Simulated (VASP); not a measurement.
# ZnS (Sphalerite): structure and properties in VASP, part 2 of 4

How well does r2SCAN reproduce what experiment finds for ZnS (Sphalerite)? The cell is relaxed first, and properties follow on it. The start is a cell from a database of measured crystal structures.

VASP 6.6.1, plane waves and PAW; the level of theory is named at each step.

So far. Step 2 (Full relaxation (r2SCAN)): It ends with forces that vanish by symmetry and a pressure of 0.08 GPa. The volume lies -1.6 % from that of the database's start, which holds the thermal and zero-point expansion of its experiment. Step 3 (Second relaxation): It ends with forces that vanish by symmetry and a pressure of 0.07 GPa. The volume moved by under 0.01 %: the run met its threshold at the first step. The relaxed cell has a = 5.381 Å (conventional setting).

### Step 4. Density, ELF and potential (r2SCAN)

Level of this step: r2SCAN; plane waves and PAW (Zn, S) (VASP).

The relaxed cell gets a fresh self-consistent run, on a basis set for its own volume, to fix the density and to check the remaining stress.

File INCAR:

```
SYSTEM = ZnS
PREC = Accurate
ENCUT = 400
EDIFF = 1E-06
NELM = 100
ISMEAR = 0
SIGMA = 0.05
LREAL = .FALSE.
ALGO = Normal
METAGGA = R2SCAN
LASPH = .TRUE.
NBANDS = 15
LORBIT = 11
LWAVE = .FALSE.
LCHARG = .TRUE.
ISIF = 2
LELF = .TRUE.
LVHAR = .TRUE.
```

File POSCAR:

```
ZnS
1.0
    0.0000000000      2.6902736767      2.6902736767
    2.6902736767      0.0000000000      2.6902736767
    2.6902736767      2.6902736767      0.0000000000
Zn S
1 1
Direct
    0.0000000000      0.0000000000      0.0000000000
    0.2500000000      0.2500000000      0.2500000000
```

File KPOINTS:

```
Automatic mesh
0
Gamma
7 7 7
0 0 0
```

PAW data sets: Zn and S (PBE family, release 64).

Started as:

```
$ mpirun -np 2 vasp_std
```

Log:

```text
[banner, memory and clock lines left out]
running    2 mpi-ranks, on    1 nodes
 distrk:  each k-point on    2 cores,    1 groups
 distr:  one band on    1 cores,    2 groups

 POSCAR found type information on POSCAR ZnS
 POSCAR found :  2 types and       2 ions
 [... a notice as in an earlier step ...]

 LDA part: xc-table for (None), standard interpolation
|                                                                             |
|           W    W    AA    RRRRR   N    N  II  N    N   GGGG   !!!           |
|           W    W   A  A   R    R  NN   N  II  NN   N  G    G  !!!           |
|           W    W  A    A  R    R  N N  N  II  N N  N  G       !!!           |
|           W WW W  AAAAAA  RRRRR   N  N N  II  N  N N  G  GGG   !            |
|           WW  WW  A    A  R   R   N   NN  II  N   NN  G    G                |
|           W    W  A    A  R    R  N    N  II  N    N   GGGG   !!!           |
|                                                                             |
|     The number of bands has been changed from the values supplied in        |
|     The orbitals not found in the WAVECAR file will be initialized with     |
|     random numbers, which is usually adequate. For correlated               |
|     calculations, however, you should redo the groundstate calculation.     |
|     I found NBANDS = 15. Now, NBANDS = 16.                                  |
|                                                                             |

 POSCAR, INCAR and KPOINTS ok, starting setup
 FFT: planning ... GRIDC
 FFT: planning ... GRID_SOFT
 FFT: planning ... GRID
 WAVECAR not read
 entering main loop
       N       E                     dE             d eps       ncg     rms          rms(c)
DAV:   1     0.612449951251E+02    0.61245E+02   -0.77375E+03   648   0.114E+03
DAV:   2    -0.174531604217E+02   -0.78698E+02   -0.74112E+02   712   0.226E+02
DAV:   3    -0.218899071812E+02   -0.44367E+01   -0.44230E+01   840   0.567E+01
DAV:   4    -0.219296772786E+02   -0.39770E-01   -0.39765E-01   752   0.542E+00
DAV:   5    -0.219301083438E+02   -0.43107E-03   -0.43105E-03   808   0.540E-01    0.727E+00
DAV:   6    -0.188747825710E+02    0.30553E+01   -0.14478E+00   680   0.374E+01    0.646E+00
DAV:   7    -0.188434608760E+02    0.31322E-01   -0.42154E-01   816   0.105E+01    0.375E+00
DAV:   8    -0.188585293342E+02   -0.15068E-01   -0.31289E-02   808   0.164E+00    0.120E+00
DAV:   9    -0.188599791627E+02   -0.14498E-02   -0.31561E-03   808   0.130E+00    0.108E-01
DAV:  10    -0.188600831305E+02   -0.10397E-03   -0.84191E-04   784   0.300E-01    0.722E-02
DAV:  11    -0.188601145911E+02   -0.31461E-04   -0.22451E-04   776   0.404E-01    0.432E-02
DAV:  12    -0.188601223950E+02   -0.78039E-05   -0.81328E-05   768   0.233E-01    0.110E-02
DAV:  13    -0.188601228209E+02   -0.42595E-06   -0.56263E-06   784   0.346E-02
   1 F= -.18860123E+02 E0= -.18860123E+02  d E =-.863566E-17
```

Wall time 56 s (2 MPI ranks of AMD EPYC 7R43, shared host); peak memory 0.2 GiB; 1.8 min of CPU time.

OUTCAR, selected parts (step 4):

```text
The static configuration has the point symmetry T_d .

 Found     20 irreducible k-points:

   k-points           NKPTS =     20   k-points in BZ     NKDIM =     20   number of bands    NBANDS=     16

   NELECT =      18.0000    total number of electrons

 E-fermi :   2.2341

 k-point     1 :       0.0000    0.0000    0.0000
  band No.  band energies     occupation
    ...
      5      -4.0291      2.00000
      6      -4.0291      2.00000
      7       1.9557      2.00000
      8       1.9557      2.00000
      9       1.9557      2.00000
     10       4.6901      0.00000
     11       8.8462      0.00000
     12       8.8464      0.00000
     13       8.8464      0.00000
     14      14.2739      0.00000
    ...

 k-point     2 :       0.1429    0.0000    0.0000
  band No.  band energies     occupation
    ...
      5      -4.0308      2.00000
      6      -4.0308      2.00000
      7       0.6128      2.00000
      8       1.7600      2.00000
      9       1.7600      2.00000
     10       5.6152      0.00000
     11       8.7760      0.00000
     12       9.1792      0.00000
     13       9.1794      0.00000
     14      13.5603      0.00000
    ...

  Total        0.0006493      0.0006493      0.0006493      0.0000000      0.0000000     -0.0000000
  in kB        0.0267154      0.0267154      0.0267154      0.0000000      0.0000000     -0.0000000
  external PRESSURE =       0.0267154 kB  Pullay stress =       0.0000000 kB

 POSITION                                       TOTAL-FORCE (eV/Angst)
 -----------------------------------------------------------------------------------
      0.00000      0.00000      0.00000         0.000000      0.000000      0.000000
      1.34514      1.34514      1.34514        -0.000000     -0.000000     -0.000000
 -----------------------------------------------------------------------------------
    total drift:                                0.000012      0.000012      0.000012

  FREE ENERGIE OF THE ION-ELECTRON SYSTEM (eV)
  ---------------------------------------------------
  free  energy   TOTEN  =       -18.8601228209 eV

  energy  without entropy=      -18.8601228209  energy(sigma->0) =      -18.86012282

 total charge
# of ion       s       p       d       tot
------------------------------------------
    1        0.504   0.486   9.818  10.807
    2        1.302   2.470   0.000   3.773
--------------------------------------------------
tot          1.806   2.956   9.818  14.580

[... 7 parts as in an earlier step ...]

[... 5 further parts left out ...]
```

Numbers from this step:

```
SCF cycles   : 13
bands        : 16
Fermi energy : 2.234 eV
pressure     : 0.002672 GPa
```

Valence electrons inside each PAW sphere by angular momentum. Sphere charges, by row:

| atom | s (e) | p (e) | d (e) | tot (e) |
| --- | --- | --- | --- | --- |
| Zn1 | 0.504 | 0.486 | 9.818 | 10.81 |
| S2 | 1.302 | 2.47 | 0 | 3.773 |

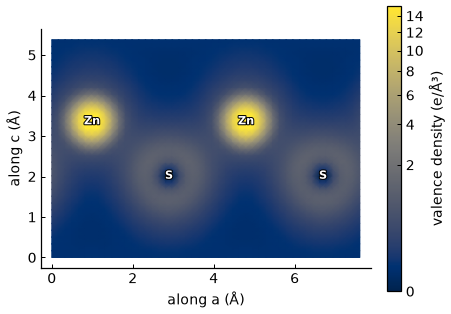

Valence density in the ac plane of a cell with a along [110], b along [-110] and c along [001] of the cube at fractional y = 0.000, with atoms of Zn and S within 0.2 Å of it. It is the smooth field of the valence electrons, not physical close to the nuclei. The map starts off the cell's origin, so that atoms lie inside it. The colour scale is stretched toward low values.

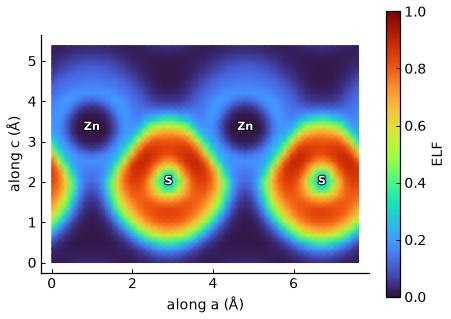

ELF in the ac plane of a cell with a along [110], b along [-110] and c along [001] of the cube at fractional y = 0.000, with atoms of Zn and S within 0.2 Å of it. It is the smooth field of the valence electrons, not physical close to the nuclei. The map starts off the cell's origin, so that atoms lie inside it.

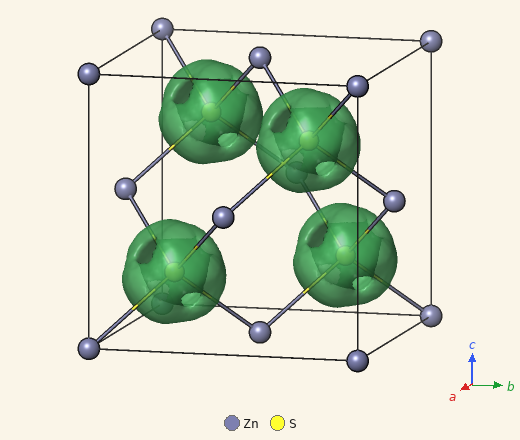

Surface of ELF = 0.81. Bonds to atoms that aren't drawn are left out.

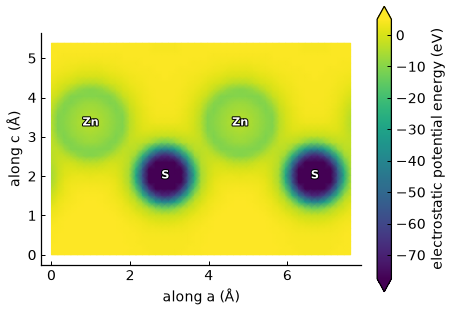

Electrostatic potential energy in the ac plane of a cell with a along [110], b along [-110] and c along [001] of the cube at fractional y = 0.000, with atoms of Zn and S within 0.2 Å of it. With pseudopotentials it is smooth inside the atoms' cores, unlike the true potential. The map starts off the cell's origin, so that atoms lie inside it.

In this run the pressure is 0.00 GPa, small enough to go on.

### Step 5. Bands along the symmetry lines (r2SCAN)

Levels along the symmetry lines show where the bands peak and cross; KPOINTS_OPT computes them in the converged potential.

File INCAR:

```
SYSTEM = ZnS
PREC = Accurate
ENCUT = 400
EDIFF = 1E-06
NELM = 100
ISMEAR = 0
SIGMA = 0.05
LREAL = .FALSE.
ALGO = Normal
METAGGA = R2SCAN
LASPH = .TRUE.
NBANDS = 21
LORBIT = 11
LWAVE = .FALSE.
LCHARG = .FALSE.
KPAR = 2
```

POSCAR is that of step 4.

KPOINTS is that of step 4.

File KPOINTS_OPT:

```
Line mode
16
Line-mode
Reciprocal
  0.00000000   0.00000000   0.00000000 GAMMA
  0.50000000   0.00000000   0.50000000 X

  0.50000000   0.00000000   0.50000000 X
  0.50000000   0.25000000   0.75000000 W

  0.50000000   0.25000000   0.75000000 W
  0.37500000   0.37500000   0.75000000 K

  0.37500000   0.37500000   0.75000000 K
  0.00000000   0.00000000   0.00000000 GAMMA

  0.00000000   0.00000000   0.00000000 GAMMA
  0.50000000   0.50000000   0.50000000 L

  0.50000000   0.50000000   0.50000000 L
  0.62500000   0.25000000   0.62500000 U

  0.62500000   0.25000000   0.62500000 U
  0.50000000   0.25000000   0.75000000 W

  0.50000000   0.25000000   0.75000000 W
  0.50000000   0.50000000   0.50000000 L

  0.50000000   0.50000000   0.50000000 L
  0.37500000   0.37500000   0.75000000 K

  0.62500000   0.25000000   0.62500000 U
  0.50000000   0.00000000   0.50000000 X
```

Started as:

```
$ mpirun -np 2 vasp_std
```

Log:

```text
[... set-up lines as in an earlier step ...]
 entering main loop
       N       E                     dE             d eps       ncg     rms          rms(c)
DAV:   1     0.857205550712E+02    0.85721E+02   -0.73384E+03   848   0.893E+02
DAV:   2    -0.137098756621E+02   -0.99430E+02   -0.90570E+02   855   0.220E+02
DAV:   3    -0.218361627804E+02   -0.81263E+01   -0.80356E+01   996   0.611E+01
DAV:   4    -0.219296300441E+02   -0.93467E-01   -0.93420E-01   958   0.660E+00
DAV:   5    -0.219301109008E+02   -0.48086E-03   -0.48084E-03   978   0.479E-01    0.727E+00
DAV:   6    -0.188778923195E+02    0.30522E+01   -0.10854E+00   895   0.285E+01    0.640E+00
DAV:   7    -0.188444255092E+02    0.33467E-01   -0.33583E-01   971   0.805E+00    0.378E+00
DAV:   8    -0.188589373770E+02   -0.14512E-01   -0.32138E-02   975   0.137E+00    0.118E+00
DAV:   9    -0.188599536419E+02   -0.10163E-02   -0.35822E-03   979   0.115E+00    0.157E-01
DAV:  10    -0.188600958028E+02   -0.14216E-03   -0.89478E-04   915   0.270E-01    0.105E-01
DAV:  11    -0.188600903720E+02    0.54309E-05   -0.30149E-05  1112   0.822E-02    0.632E-02
DAV:  12    -0.188601279923E+02   -0.37620E-04   -0.48928E-05   895   0.690E-02    0.162E-02
DAV:  13    -0.188601243291E+02    0.36631E-05   -0.46113E-06   990   0.131E-02    0.146E-02
DAV:  14    -0.188601251086E+02   -0.77949E-06   -0.21549E-07   500   0.103E-02
   1 F= -.18860125E+02 E0= -.18860125E+02  d E =-.131684E-19
 Start KPOINTS_OPT (optional k-point list driver)
k-point batch [1-20\160]
       N       E                     dE             ncg
DAV:   1     0.863491536359E+03   -0.68753E+04      856
DAV:   2    -0.113662969343E+04   -0.20001E+04      899
DAV:   3    -0.129122165060E+04   -0.15459E+03      978
DAV:   4    -0.129288499822E+04   -0.16633E+01      976
DAV:   5    -0.129289272873E+04   -0.77305E-02      990
DAV:   6    -0.129289279195E+04   -0.63215E-04      971
DAV:   7    -0.129289279259E+04   -0.63829E-06      891
[...]
k-point batch [141-160\160]
       N       E                     dE             ncg
DAV:   1     0.682395726815E+03   -0.11945E+05      856
DAV:   2    -0.125172064454E+04   -0.19341E+04      893
DAV:   3    -0.139876920998E+04   -0.14705E+03     1045
DAV:   4    -0.140033928613E+04   -0.15701E+01      935
DAV:   5    -0.140034730050E+04   -0.80144E-02      989
DAV:   6    -0.140034737657E+04   -0.76077E-04      963
DAV:   7    -0.140034737755E+04   -0.97338E-06      967
```

The job ended after 4.2 min (2 MPI ranks; peak memory 0.27 GiB; 8.3 min of CPU time).

From OUTCAR (step 5):

```text
   k-points           NKPTS =     20   k-points in BZ     NKDIM =     20   number of bands    NBANDS=     21

   NELECT =      18.0000    total number of electrons

 E-fermi :   2.2617

 k-point     1 :       0.0000    0.0000    0.0000
  band No.  band energies     occupation
    ...
      5      -4.0294      2.00000
      6      -4.0294      2.00000
      7       1.9556      2.00000
      8       1.9556      2.00000
      9       1.9556      2.00000
     10       4.6900      0.00000
     11       8.8461      0.00000
     12       8.8463      0.00000
     13       8.8463      0.00000
     14      14.2739      0.00000
    ...

  Total        0.0001910      0.0001910      0.0001910      0.0000000      0.0000000      0.0000000
  in kB        0.0078579      0.0078579      0.0078579      0.0000000      0.0000000      0.0000000
  external PRESSURE =       0.0078579 kB  Pullay stress =       0.0000000 kB

 POSITION                                       TOTAL-FORCE (eV/Angst)
 -----------------------------------------------------------------------------------
      0.00000      0.00000      0.00000        -0.000000     -0.000000      0.000000
      1.34514      1.34514      1.34514         0.000000      0.000000     -0.000000
 -----------------------------------------------------------------------------------
    total drift:                                0.000012      0.000012      0.000011

  FREE ENERGIE OF THE ION-ELECTRON SYSTEM (eV)
  ---------------------------------------------------
  free  energy   TOTEN  =       -18.8601251086 eV

  energy  without entropy=      -18.8601251086  energy(sigma->0) =      -18.86012511

[... 8 parts as in an earlier step ...]

[... 8 further parts left out ...]
```

Numbers from this step:

- SCF cycles: 14
- bands: 21
- Fermi energy: 2.262 eV
- pressure: 7.86e-4 GPa
- least gap on mesh and path: 2.734 eV
- least direct gap on mesh and path: 2.734 eV

Electronic bands along the path, in eV, zero at the valence-band top; v1 is the highest filled band, c1 the lowest empty one:

| point | v4 | v3 | v2 | v1 | c1 | c2 | c3 | c4 |
| --- | --- | --- | --- | --- | --- | --- | --- | --- |
| Γ | -5.99 | 0.00 | 0.00 | 0.00 | 2.73 | 6.89 | 6.89 | 6.89 |
| X | -5.77 | -4.67 | -2.33 | -2.33 | 3.70 | 4.48 | 11.86 | 12.91 |
| W | -5.58 | -4.70 | -2.87 | -2.84 | 6.05 | 6.66 | 8.50 | 8.70 |
| K | -5.63 | -4.74 | -3.25 | -1.89 | 4.50 | 6.47 | 10.01 | 10.45 |
| Γ | -5.99 | 0.00 | 0.00 | 0.00 | 2.73 | 6.89 | 6.89 | 6.89 |
| L | -5.78 | -5.49 | -0.91 | -0.91 | 3.84 | 7.38 | 7.38 | 9.47 |
| U | -5.63 | -4.74 | -3.25 | -1.89 | 4.50 | 6.47 | 10.01 | 10.45 |
| W | -5.58 | -4.70 | -2.87 | -2.84 | 6.05 | 6.66 | 8.50 | 8.70 |
| L | -5.78 | -5.49 | -0.91 | -0.91 | 3.84 | 7.38 | 7.38 | 9.47 |
| K | -5.63 | -4.74 | -3.25 | -1.89 | 4.50 | 6.47 | 10.01 | 10.45 |
| jump to U | -5.63 | -4.74 | -3.25 | -1.89 | 4.50 | 6.47 | 10.01 | 10.45 |
| X | -5.77 | -4.67 | -2.33 | -2.33 | 3.70 | 4.48 | 11.86 | 12.91 |

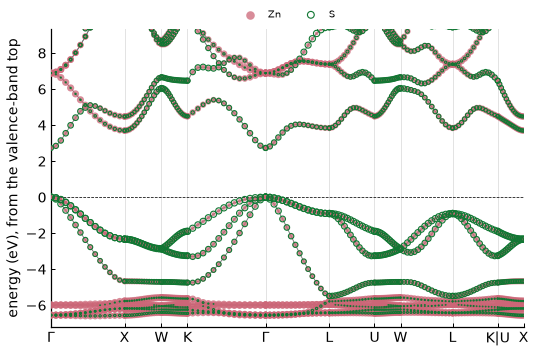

Electronic bands along the path; dots are coloured as in the legend, and their area grows with the weight.

The path finds the gap of the mesh within 0.02 eV, so the mesh comes close to both band edges.

### Step 6. Density of states (r2SCAN)

A density of states needs more k-points than a total energy; ISMEAR = -5 takes tetrahedra, and LORBIT projects the states on the PAW spheres. The mesh is finer than in the run before.

Changes to INCAR since step 5:

```diff
@@ -5,3 +5,3 @@
 NELM = 100
-ISMEAR = 0
+ISMEAR = -5
 SIGMA = 0.05
@@ -16 +16,2 @@
 KPAR = 2
+NEDOS = 2001
```

POSCAR is that of step 5.

File KPOINTS:

```
Automatic mesh
0
Gamma
11 11 11
0 0 0
```

Started as:

```
$ mpirun -np 2 vasp_std
```

Log:

```text
[... set-up lines as in an earlier step ...]
 entering main loop
       N       E                     dE             d eps       ncg     rms          rms(c)
DAV:   1     0.838548643802E+02    0.83855E+02   -0.72538E+03  2391   0.879E+02
DAV:   2    -0.138883600175E+02   -0.97743E+02   -0.89609E+02  2453   0.221E+02
DAV:   3    -0.218381820457E+02   -0.79498E+01   -0.78582E+01  2807   0.605E+01
DAV:   4    -0.219301880261E+02   -0.92006E-01   -0.91947E-01  2720   0.660E+00
DAV:   5    -0.219306680926E+02   -0.48007E-03   -0.48006E-03  2746   0.478E-01    0.727E+00
DAV:   6    -0.188785308968E+02    0.30521E+01   -0.10878E+00  2455   0.284E+01    0.641E+00
DAV:   7    -0.188450538707E+02    0.33477E-01   -0.33607E-01  2824   0.806E+00    0.378E+00
DAV:   8    -0.188595753381E+02   -0.14521E-01   -0.32085E-02  2737   0.137E+00    0.118E+00
DAV:   9    -0.188605850338E+02   -0.10097E-02   -0.35930E-03  2818   0.116E+00    0.156E-01
DAV:  10    -0.188607254554E+02   -0.14042E-03   -0.89148E-04  2607   0.270E-01    0.104E-01
DAV:  11    -0.188607206799E+02    0.47755E-05   -0.28364E-05  3143   0.714E-02    0.674E-02
DAV:  12    -0.188607570617E+02   -0.36382E-04   -0.48654E-05  2472   0.777E-02    0.154E-02
DAV:  13    -0.188607530802E+02    0.39816E-05   -0.58028E-06  2802   0.147E-02    0.153E-02
DAV:  14    -0.188607533234E+02   -0.24318E-06   -0.15928E-07  1371   0.798E-03
   1 F= -.18860753E+02 E0= -.18860753E+02  d E =0.000000E+00
```

Wall time 2.2 min (2 MPI ranks); peak memory 0.28 GiB.

OUTCAR, selected parts (step 6):

```text
   k-points           NKPTS =     56   k-points in BZ     NKDIM =     56   number of bands    NBANDS=     21

   NELECT =      18.0000    total number of electrons

 E-fermi :   1.9758

 k-point     1 :       0.0000    0.0000    0.0000
  band No.  band energies     occupation
    ...
      5      -4.0292      2.00000
      6      -4.0292      2.00000
      7       1.9550      2.00000
      8       1.9550      2.00000
      9       1.9550      2.00000
     10       4.6897      0.00000
     11       8.8459      0.00000
     12       8.8461      0.00000
     13       8.8461      0.00000
     14      14.2735      0.00000
    ...

  Total       -0.0048723     -0.0048723     -0.0048723      0.0000000      0.0000000      0.0000000
  in kB       -0.2004573     -0.2004573     -0.2004573      0.0000000      0.0000000      0.0000000
  external PRESSURE =      -0.2004573 kB  Pullay stress =       0.0000000 kB

 POSITION                                       TOTAL-FORCE (eV/Angst)
 -----------------------------------------------------------------------------------
      0.00000      0.00000      0.00000        -0.000000      0.000000      0.000000
      1.34514      1.34514      1.34514         0.000000     -0.000000     -0.000000
 -----------------------------------------------------------------------------------
    total drift:                                0.000012      0.000012      0.000012

  FREE ENERGIE OF THE ION-ELECTRON SYSTEM (eV)
  ---------------------------------------------------
  free  energy   TOTEN  =       -18.8607533234 eV

  energy  without entropy=      -18.8607533234  energy(sigma->0) =      -18.86075332

[... 6 parts as in an earlier step ...]

[... 10 further parts left out ...]
```

This step gave:

```
irreducible k-points           : 56
Fermi energy                   : 1.976 eV
pressure                       : -0.02005 GPa
gap on the k-mesh              : 2.735 eV
least direct gap on the k-mesh : 2.735 eV
```

The density of states has structure finer than the step of the table below, so its rows give means over 2 eV, whole bins alone (the curve runs from -12.0 to 10.7 eV). Peaks (eV: height): total -6.4: 21.7, -5.9: 24.4, -4.7: 2.97; S p -6.4: 1.12, -4.7: 0.725, -1.0: 0.814, 6.6: 0.393; Zn d -6.4: 18.8, -5.9: 23.5; Zn s -6.5: 0.156, -4.7: 0.625, 4.9: 0.369, 6.6: 0.245; Zn p -2.1: 0.173, 4.9: 0.142, 6.6: 0.250, 7.9: 0.381.

States under -12.0 eV and over 10.7 eV are left out. Density of states against energy, zero at the valence-band top; means over each step; values in states/eV/cell:

| energy (eV) | total | S p | Zn d | Zn s | Zn p |
| --- | --- | --- | --- | --- | --- |
| -8 | 0 | 0 | 0 | 0 | 0 |
| -6 | 5.06 | 0.167 | 4.50 | 0.0457 | 0.0148 |
| -4 | 0.899 | 0.225 | 0.169 | 0.139 | 0.0304 |
| -2 | 1.66 | 0.657 | 0.181 | 0.0305 | 0.147 |
| 0 | 0.386 | 0.183 | 0.0502 | 0.00188 | 0.0247 |
| 2 | 3.5e-4 | 1.9e-5 | 0 | 8.8e-5 | 0 |
| 4 | 0.620 | 0.0510 | 0.0205 | 0.109 | 0.0418 |
| 6 | 1.29 | 0.166 | 0.0506 | 0.171 | 0.106 |
| 8 | 1.25 | 0.113 | 0.0455 | 0.0213 | 0.229 |

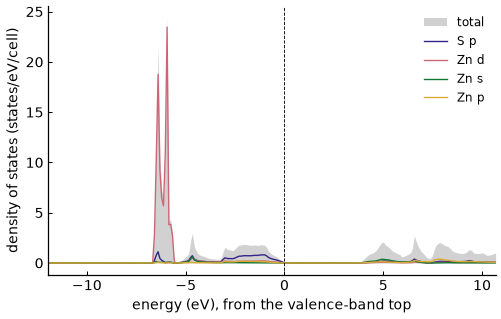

Density of states against energy.

The gap on this mesh is 2.73 eV. In the top eV of the valence band the largest shares in the PAW spheres are S p 47 %, Zn d 13 % and Zn p 6 %. The rest lies in smaller channels or between the spheres.

[end of part 2 of 4]

[Lines on the potential files, build, host, timing and source positions are cut from VASP's logs without a mark.]

[Logs are printed without paths, hosts, clocks, repeated set-up lines and the standing remarks that a program may print on its own settings, such as how far it seeks lower states.]

[Hosts, paths, dates, database ids (printed as entryN), source tags and the programs' standing remarks are cut or masked in the printed files.]

[A measured line is paired with the nearest computed mode of its activity, which favours agreement.]

[In band tables of VASP the shares of atoms and orbitals are scaled to a sum of 1 inside the atoms' spheres.]
